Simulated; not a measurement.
# H2O (singlet): inputs that go wrong at distance O1–H2 = 1.745 Å

2 inputs are run for H2O (singlet) as typed; the log has to tell whether the result can be used and what must change.

Method: the settings change from run to run; program: unnamed code, Gaussian basis.

## 1. What is computed

The geometry derives from a PBE0/def2-TZVP stationary point (not a proven minimum). One bond is set to the value named and the two fragments are kept rigid.

3 atoms, charge 0, spin multiplicity 1.

Atoms are counted from 1 here; the program's logs count them from 0.

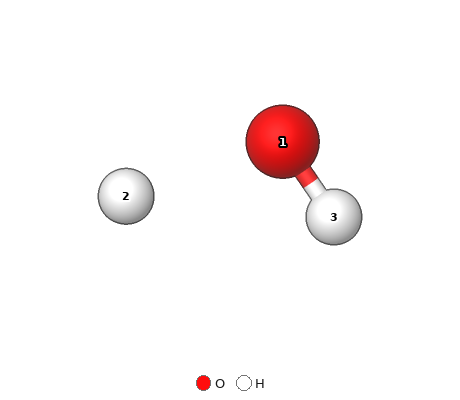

The geometry (oxygen red, hydrogen white); atoms are numbered from 1 in the order of the file.

## 2. Try 1

in.yaml

```yaml
crystal:
  periodic: [false, false, false]
  atoms:
    - {symbol: O, position_ang: [0.000000, -0.092053, 0.034879]}
    - {symbol: H, position_ang: [0.000000, 0.969515, -1.350076]}
    - {symbol: H, position_ang: [0.000000, 0.491675, 0.796429]}
basis:
  gaussian: {orbitals: cc-pVTZ}
magnetization: {spin_polarized: false}
correlation: {method: full_ci, electrons: all}
```

Command:

```
dft run in.yaml --threads 1 --pin off --events-out ev --progress --plain --max-ram 2393MiB
```

Output:

```text
Error: YAML parse error: error: line 10 column 23: unknown variant `full_ci`, expected one of mp2, rpa, ccsd, ccsd_t, bccd, bccd_t, ccsdt, ccsdt_q, ccsdt_q_b, ccsdtq, fci, sc_nevpt2, fic_nevpt4_sd, fic_mrcisd_q, fic_mrcisd_q_relaxed
  --> <input>:10:23
   |
 8 |   gaussian: {orbitals: cc-pVTZ}
 9 | magnetization: {spin_polarized: false}
10 | correlation: {method: full_ci, electrons: all}
   |                       ^ unknown variant `full_ci`, expected one of mp2, rpa, ccsd, ccsd_t, bccd, bccd_t, ccsdt, ccsdt_q, ccsdt_q_b, ccsdtq, fci, sc_nevpt2, fic_nevpt4_sd, fic_mrcisd_q, fic_mrcisd_q_relaxed
```

Run time: 0.03 s. Hardware: 1 thread of Arm Neoverse V2, shared host.

What is wrong: The run was refused. The method's name isn't one that the program knows. To mend it, name one from the list in the message.

## 3. Try 2

in.yaml

```yaml
crystal:
  periodic: [false, false, false]
  atoms:
    - {symbol: O, position_ang: [0.000000, -0.092053, 0.034879]}
    - {symbol: H, position_ang: [0.000000, 0.969515, -1.350076]}
    - {symbol: H, position_ang: [0.000000, 0.491675, 0.796429]}
basis:
  gaussian: {orbitals: cc-pVTZ-DK}
correlation: {active_space: {ras: {orbitals: [4, 0, 53], electrons: 28, max_holes: 2, max_particles: 2}, fixed_orbitals: true}}
accuracy: high
output: {forces: true}
```

The command is unchanged.

Output:

```text
Functional definition: HF
  name "HF"
  cite "Fock, Z. Phys. 61, 126 (1930) doi:10.1007/BF01340294"
  parent pbe
  exchange = exact_x
  correlation = 0
883 factors; integrals over basis functions are off by at most 3.2e-9 eV
mean field evaluation 1: about -2061.9830 eV, gradient 4.0e1 eV
mean field evaluation 2: about -2061.9827 eV, gradient 4.0e1 eV
mean field evaluation 4: about -2065.9558 eV, gradient 4.0e0 eV
mean field evaluation 8: about -2066.0382 eV, gradient 2.8e-1 eV
mean field evaluation 16: about -2057.7874 eV, gradient 6.7e0 eV
mean field -2066.03886733 eV, -75.9255279629 hartree, gradient 5.2e-8 eV, S^2 0.000000; 1 other end points of the search recorded, 0 dependent functions left out
reference -2066.03886733 eV, -75.9255279629 hartree; 5, 5 occupied and 53, 53 virtual orbitals, 883 factors
Error: 28 electrons in 57 orbitals form no window around the highest filled level of the reference
```

Wall time 0.39 s (1 thread of Arm Neoverse V2, shared host).

Diagnosis: The run stopped with an error. The electron count of the restricted space is wrong. Cure: count the correlated electrons again.

## 4. How the runs ended

```csv
try,level,ended,cause,time
1,'full_ci'/cc-pVTZ,refused,the method's name isn't one that the program knows,0.03 s
2,CISD/cc-pVTZ-DK,stopped by an error,the electron count of the restricted space is wrong,0.39 s
```

1 refused, 1 stopped by an error.
